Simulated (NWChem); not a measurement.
# HF/def2-SVPD run of C2H3Cl (SMILES C=CCl)

Aim: the vertical singlet–triplet gap of C2H3Cl at HF/def2-SVPD, from 2 runs. 

The calculation is run with NWChem 7.3.0.

3 further runs of the same task are left out: 3 set aside as unsound or not needed. Runs told in other sessions of the task aren't counted.

**The experiment to reproduce.**

From NIST CCCBDB, for the gas: dipole moment 1.45 D.

How close the calculation comes is told below.

**1. The structure to begin with**

C2H3Cl: 6 atoms, total charge 0, spin state singlet. As SMILES, `C=CCl`. The coordinates come from a PBE0-D4/def2-TZVP relaxation.

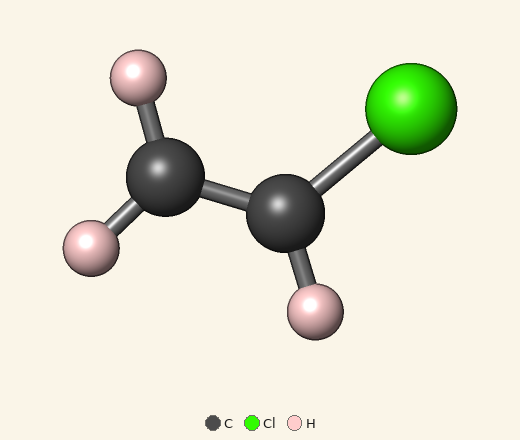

The structure, seen from a chosen angle (carbon dark grey, chlorine green, hydrogen pink).

**2. Energy and forces at HF/def2-SVPD**

mymol.nw

```
start mymol
memory stack 880 mb heap 220 mb global 1100 mb
charge 0

geometry noautosym nocenter noautoz
 C       -0.461860       0.202020      -0.539180
 C        0.378470      -0.011560       0.455830
 Cl       0.897380      -1.579540       0.939640
 H       -0.883050      -0.607730      -1.121290
 H       -0.744690       1.217510      -0.788270
 H        0.813760       0.779300       1.053260
end

basis spherical bse
 * library def2-SVPD
end

scf
 nopen 0
 rhf
 thresh 1e-08
 maxiter 80
end

task scf gradient
```

The run is started by

```bash
nwchem mymol.nw > mymol.out
```

Standard output:

```text
[...]
  functions       =    91
[...]
  wavefunction    = RHF
[...]
         Total SCF energy =   -536.758406409367
      One-electron energy =   -915.626059272220
      Two-electron energy =    289.598789422878
 Nuclear repulsion energy =     89.268863439976
        Time for solution =      6.4s
[...]
                         RHF ENERGY GRADIENTS
    atom               coordinates                        gradient
                 x          y          z           x          y          z
   1 C      -0.872789   0.381762  -1.018902   -0.002377  -0.000022  -0.002869
   2 C       0.715205  -0.021845   0.861394    0.004729  -0.010685   0.004734
   3 Cl      1.695802  -2.984898   1.775662   -0.002984   0.009353  -0.002752
   4 H      -1.668723  -1.148443  -2.118931   -0.000601  -0.001425  -0.000855
   5 H      -1.407260   2.300760  -1.489614   -0.000361   0.001625  -0.000290
   6 H       1.537783   1.472663   1.990373    0.001595   0.001154   0.002031
[...]
```

Wall time 9 s (1 thread of Intel Xeon 6975P-C (Granite Rapids), shared host); peak memory 0.1 GiB.

**3. The triplet: a single-point energy at UHF/def2-SVPD**

c2h3cl.nw

```
START c2h3cl
memory 2200 mb
GEOMETRY units au noautosym nocenter noautoz
 C   -0.87278891   0.38176247  -1.01890253
 C    0.71520465  -0.02184523   0.86139386
 Cl   1.69580243  -2.98489800   1.77566226
 H   -1.66872265  -1.14844326  -2.11893101
 H   -1.40726015   2.30076045  -1.48961441
 H    1.53778353   1.47266357   1.99037294
END
BASIS spherical bse
 C library def2-SVPD
 Cl library def2-SVPD
 H library def2-SVPD
END
SCF
 nopen 2
 uhf
 thresh 1e-08
 maxiter 80
 print low
END
TASK scf energy
```

The run is started by

```bash
nwchem c2h3cl.nw > c2h3cl.out
```

Standard output:

```text
[...]
  functions       =    91
[...]
  wavefunction    = UHF
[...]
         Total SCF energy =   -536.633826152183
      One electron energy =   -915.409595033600
      Two electron energy =    289.506911878865
 Nuclear repulsion energy =     89.268857002552
                       Sz =      1.0000
                 Sz(Sz+1) =      2.0000
                      S^2 =      2.0246
[...]
```

Run time: 14 s. Hardware: 1 thread of Intel Xeon 6975P-C (Granite Rapids), shared host; peak memory 0.1 GiB.

**4. Summary of results**

At HF/def2-SVPD:

| quantity | value |
| --- | --- |
| singlet: total energy | -536.75841 Eh |
| singlet: dipole moment | 1.68 D |
| singlet: HOMO energy | -10.21 eV |
| singlet: LUMO energy | 2.83 eV |
| singlet: HOMO–LUMO gap | 13.04 eV |
| singlet: largest force on an atom | 0.648 eV/Å |
| triplet: total energy | -536.63383 Eh |
| triplet: ⟨S²⟩ | 2.025 |
| vertical energy of the triplet above the singlet | 3.390 eV |

In words: At this shape the triplet lies 3.39 eV (78 kcal/mol) above the singlet. The largest force (singlet) is 0.65 eV/Å: the shape isn't a stationary point for this species at this level. Mulliken charges (singlet) run from -0.52 on Cl3 to +0.21 on C1; in a basis this large or diffuse they mean little. At HF/def2-SVPD: The measured dipole moment is 1.45 D (NIST CCCBDB); the computed value is 0.23 D (16 %) too high.
